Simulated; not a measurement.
# Angle-resolved view of the (100) face of hcp Mg (12-atom slab), part 3 of 3

Wanted: the bands by layer, the work function or ionisation potential, and valence spectra of the (100) face of hcp Mg (12-atom slab).

DFT, PBEsol, plane-wave PAW, default files, scalar-relativistic.

So far, work function, upper face (eV): step 3 (relaxation) 3.68.

### Step 4. Bands by layer (continued)

Shapes are the site's partial DOS without matrix elements, which overweights lines from ligand s bands. Intensity, Mg L2,3 against emission energy less the core level's binding energy, zero at the Fermi level; read off at these points:

```
emission energy less the core level's binding energy (eV)  intensity, Mg L2,3 (% of the unpolarised maximum)
                                                     -8.0                                               2.20
                                                     -7.0                                               9.40
                                                     -6.0                                               40.0
                                                     -5.0                                               65.6
                                                     -4.0                                               84.1
                                                     -3.0                                               93.9
                                                     -2.6                                               99.9
                                                     -2.0                                               94.5
                                                     -1.0                                               73.8
                                                      0.0                                               31.1
                                                      1.0                                               1.19
```

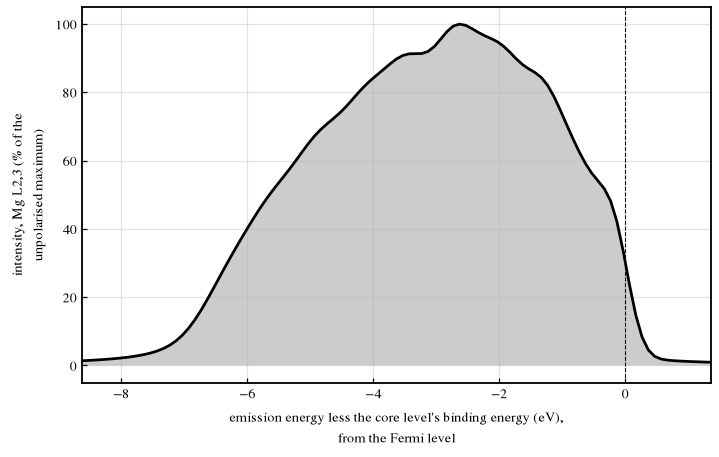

Intensity, Mg L2,3 against emission energy less the core level's binding energy.

Window up to 2.7 eV. Shell moments, by row:

```
element  shell  occupied states an atom  centre of occupied part (eV)  rms width of occupied part (eV)  centre up to the window's top (eV)  rms width up to the window's top (eV)
     Mg     3s                    1.471                        -3.138                            1.679                              -2.376                                   2.27
     Mg    3p*                   0.5294                        -1.157                            0.975                              0.6886                                  1.515
```

Broadened DOS, unweighted empty DOS against E, zero at the Fermi level; read off at these points:

```
E (eV)  broadened DOS, unweighted empty DOS (states/eV/cell)
 -0.93                                                5.3e-5
 -0.62                                                0.0115
 -0.23                                                 0.892
 -0.03                                                  2.63
  0.07                                                  3.59
  0.38                                                  5.09
  0.78                                                  5.86
  1.07                                                  6.26
  1.38                                                  6.37
  1.68                                                  7.05
  1.77                                                  7.01
  2.08                                                  5.99
```

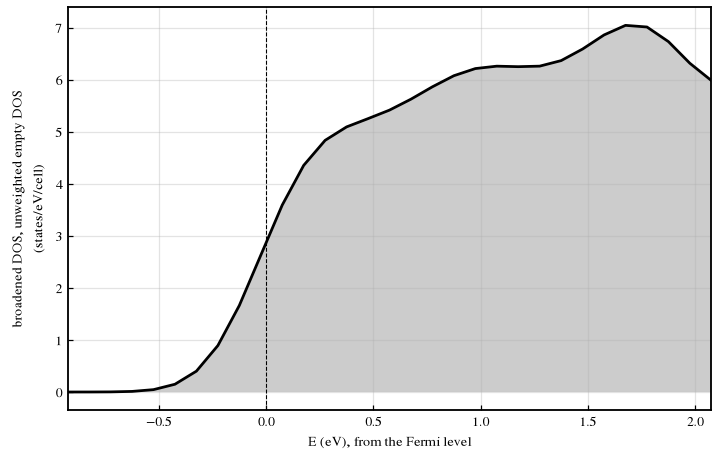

Broadened DOS, unweighted empty DOS against E.

Recipe: projected DOS times atomic cross section and asymmetry factor (linear light, 54.7° from the polarisation), occupied states only, Fermi edge at 77 K, a Lorentzian width of 0.1 eV growing by 0.08 eV per eV of binding energy, and a resolution of 0.35 eV. Each atom is damped by exp[−depth/(λ cos θ)], θ = 0° from the normal, λ from the universal curve. Curves are cut 10 eV under the photon energy, above any shell that the free atom's threshold puts out of reach, or at the lower edge of the window: 8.7 eV at 21.2 eV, 8.7 eV at 40.8 eV, 8.7 eV at 60 eV, 8.7 eV at 1486.7 eV and 8.7 eV at 8047.8 eV. A star in tables and legends marks shells that hold the states left over by the projection (26.5 % of the filled ones), a stand-in for orbitals that the files don't project on. Matrix elements of the solid and inelastic losses aren't modelled, nor non-dipole terms, which matter above 3 keV.

Share of each shell in the spectrum's area (%), by photon energy:

```
 shell  21.2 eV  40.8 eV  60 eV  1486.7 eV  8047.8 eV
 Mg 3s     89.8     83.4   82.1       97.5       99.5
Mg 3p*     10.2     16.6   17.9        2.5        0.5
```

Cross sections used, in Mb an electron:

```
 shell  21.2 eV  40.8 eV  60 eV  1486.7 eV  8047.8 eV
 Mg 3s     0.12    0.085  0.058     1.8e-4     2.0e-6
Mg 3p*    0.039    0.047  0.035     1.3e-5     2.9e-8
```

Regions along c: top from 21.0 to 26.7 Å, middle from 13.7 to 17.1 Å.

States with weight above 0.08 nearest the zero at X of the zone, within the window kept, -6.8 to 2.9 eV (levels that the program groups as degenerate share a row):

```
E (eV)  weight, total  weight, top  weight, middle
 -1.59           1.00         0.23            0.13
 -1.47           1.00         0.23            0.14
 -0.65           1.00         0.20            0.20
 -0.53           1.00         0.21            0.19
  0.43           1.00         0.16            0.22
  0.55           1.00         0.17            0.22
  1.76           1.00         0.18            0.15
  1.79           1.00         0.06            0.38
  1.80           1.00         0.04            0.31
  1.85           1.00         0.21            0.14
```

States with weight above 0.08 nearest the zero at Γ of the zone, within the window kept, -6.8 to 2.9 eV (levels that the program groups as degenerate share a row):

```
E (eV)  weight, total  weight, top  weight, middle
 -1.26           1.00         0.15            0.04
 -1.12           1.00         0.04            0.35
 -0.78           1.00         0.13            0.05
 -0.73           1.00         0.22            0.30
 -0.34           1.00         0.20            0.31
 -0.14           1.00         0.26            0.20
  0.00           1.00         0.24            0.14
  0.53           1.00         0.22            0.13
  0.91           1.00         0.20            0.19
  1.17           1.00         0.31            0.09
```

States with weight above 0.08 nearest the zero at Y of the zone, within the window kept, -6.8 to 2.9 eV (levels that the program groups as degenerate share a row):

```
E (eV)  weight, total  weight, top  weight, middle
 -5.38           2.00         0.11            0.67
 -5.05           2.00         0.28            0.12
 -4.48           2.00         0.42            0.59
 -3.70           2.00         0.45            0.26
 -2.71           2.00         0.39            0.43
 -1.49           2.00         0.40            0.37
 -0.34           2.00         0.47            0.24
  1.14           2.00         0.45            0.43
  2.57           2.00         0.52            0.23
```

States with weight above 0.08 nearest the zero at S of the zone, within the window kept, -6.8 to 2.9 eV (levels that the program groups as degenerate share a row):

```
E (eV)  weight, total  weight, top  weight, middle
 -1.86           2.00         0.10            0.62
 -1.86           2.00         0.12            0.69
 -1.56           2.00         0.31            0.07
 -1.55           2.00         0.22            0.27
 -1.14           2.00         0.46            0.53
 -0.95           2.00         0.48            0.49
 -0.07           2.00         0.45            0.29
 -0.06           2.00         0.35            0.37
  0.84           2.00         0.39            0.40
  0.85           2.00         0.39            0.46
```

The largest force component on a free atom is 0.035 eV/Å, a little over the usual target of 0.03 eV/Å. At the Fermi level the DOS is 6.56 states/eV a cell.

### Step 5. What came out

| Item | Value |
| --- | --- |
| work function | 3.65 eV |

What this shows: The Fermi level of the (100) face of hcp Mg (12-atom slab) lies 3.65 eV below the vacuum. No level with weight over 0.3 between −3.0 and 3.0 eV at the labelled points has over 36 % of its weight in the top region and under 6 % in the middle, the test used here for a surface state; levels near these limits can still be surface states of a thicker slab.

Run times and hardware (PBEsol, Mg, cutoff 420 eV), all on 4 threads of Arm Neoverse V1, shared host:

| run | atoms | k-mesh | dense mesh | wall time |
| --- | --- | --- | --- | --- |
| SCF, fields at the nuclei and DOS | 2 | 18×18×8 | 18×18×12 | 4 s |
| relaxation of atoms | 12 | 10×6×1 | – | 35 s |
| SCF, states at listed k-points, fields at the nuclei and DOS | 12 | 12×8×1 | – | 43 s |

[Logs are printed without paths, hosts, clocks, repeated set-up lines and the standing remarks that a program may print on its own settings, such as how far it seeks lower states.]

[Hosts, paths, dates, database ids (printed as entryN), source tags and the programs' standing remarks are cut or masked in the printed files.]

[Maps of the electrostatic potential energy from the program leave out the sawtooth potential of an applied field or a dipole correction, so their vacuum need not be flat; work functions include it.]
